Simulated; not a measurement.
# Direct or indirect: HfSeS sheet (P3m1)

```
CELL_PARAMETERS angstrom
3.71132 0.00000 0.00000
-5.56698 3.21410 0.00000
0.00000 0.00000 29.79458
ATOMIC_POSITIONS crystal
Hf 0.00000 0.00000 0.31484
Se 0.00000 0.66667 0.36947
S 0.00000 0.33333 0.26817
```

Method: PBE, independent particles, without spin-orbit coupling, line width 0.1 eV (Gaussian). The band structure gives a fundamental gap of 0.84 eV. The spectrum of vertical transitions near the edge:

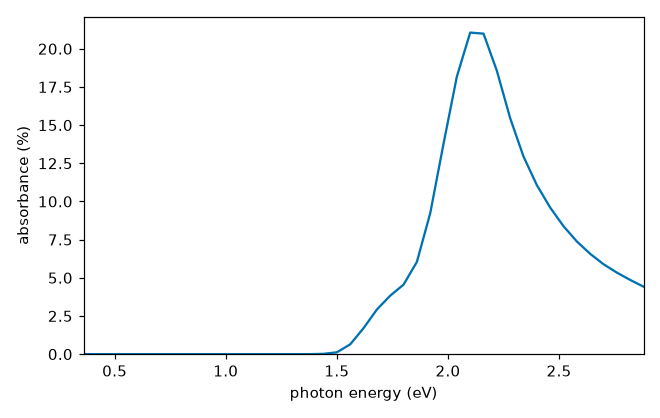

Task: Is the gap direct or indirect, and about where do vertical transitions set in?

Result: Indirect, by the band path, whose least direct gap is 1.63 eV. The curves fit this: they stay near zero above 0.84 eV and rise only from about 1.6 eV, though a forbidden direct transition would look alike. Lines are broadened by 0.1 eV, which spreads the edge, and phonons, which would give weak absorption from the fundamental gap up, are left out.

Note: cells built here by substitution need not match a known phase.

What the underlying runs cost (PBE, HfSeS, 3 atoms, k-mesh 12×12×1, cutoff 420 eV), all on 4 threads of Arm Neoverse V2, shared host:

| run | dense mesh | wall time |
| --- | --- | --- |
| cell relaxation | – | 23 s |
| SCF and bands | – | 14 s |
| SCF and optical response | 30×30×1 | 3.4 min |

[Logs are printed without paths, hosts, clocks, repeated set-up lines and the standing remarks that a program may print on its own settings, such as how far it seeks lower states.]
